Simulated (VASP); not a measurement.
# MoSe₂: electron bands, by element

MoSe₂ in the hexagonal space group P6₃/mmc, a = 3.288 Å and c = 12.900 Å. Calculated in VASP with the PBE functional and spin–orbit coupling (8 × 8 × 2 k-points). The size of the dots shows how much of each state lies on each element, as shares of the weight projected on atoms.

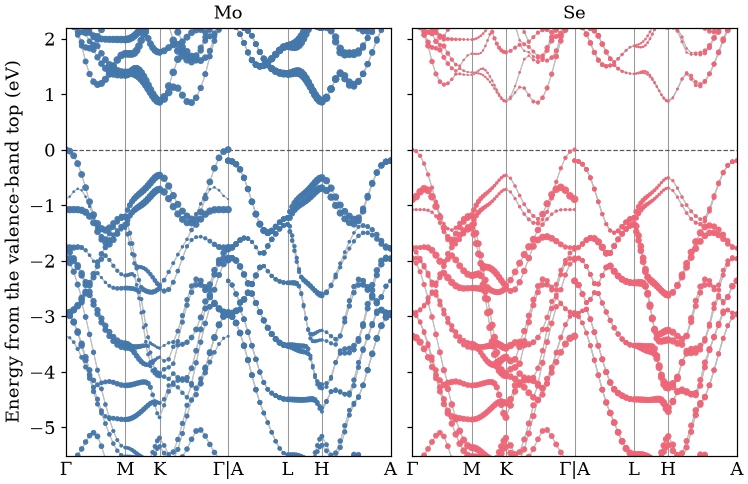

At the valence-band top, at Γ, 73 % of the weight lies on Mo and 27 % on Se. At the conduction-band bottom, between K and Γ (about 47 % of the way from K), 73 % of the weight lies on Mo and 27 % on Se. On the lines shown, the highest filled state is at Γ, the lowest empty one between K and Γ (about 47 % of the way from K). The gap between them is 0.85 eV and indirect; the smallest vertical gap is 1.32 eV, at K. Another minimum, at K, lies only 13 meV higher. PBE as a rule gives too small a gap, so the measured one is probably larger.

Measured cost: 1.8 min on 8 MPI ranks of Intel Xeon 6975P-C (Granite Rapids), shared host (VASP, SCF and bands, PBE, spin-orbit, MoSe2, 6 atoms, k-mesh 8×8×2, cutoff 400 eV).
